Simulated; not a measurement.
# Structure of TiO₂

TiO₂ (space group Pbcn, No. 60), a = 4.499 Å, b = 5.440 Å and c = 4.841 Å. The picture shows the structure after relaxing cell and atoms with LDA.

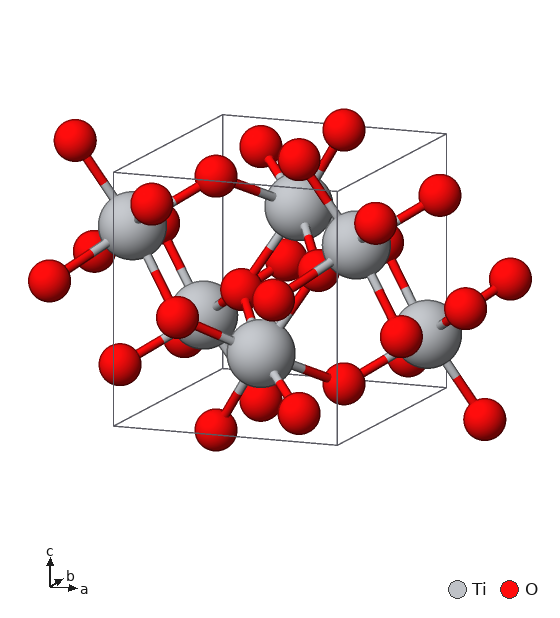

Thin lines mark the conventional cell. Atoms beyond the cell are drawn where they complete the neighbours of those inside.

Each Ti has six O neighbours, four at 1.86–1.93 Å and two at 2.06 Å. Each O is bound to three Ti. Taken together, the bonds run through the whole crystal in three dimensions.

With 4 formula units in a cell of 118.5 Å³ the density is 4.48 g/cm³. This is not the usual form of TiO₂, which has the space group P4₂/mnm.

The run (cell relaxation, LDA, TiO2, 12 atoms, k-mesh 6×5×6, cutoff 420 eV) took 35 s on 4 threads of Arm Neoverse V2, shared host.
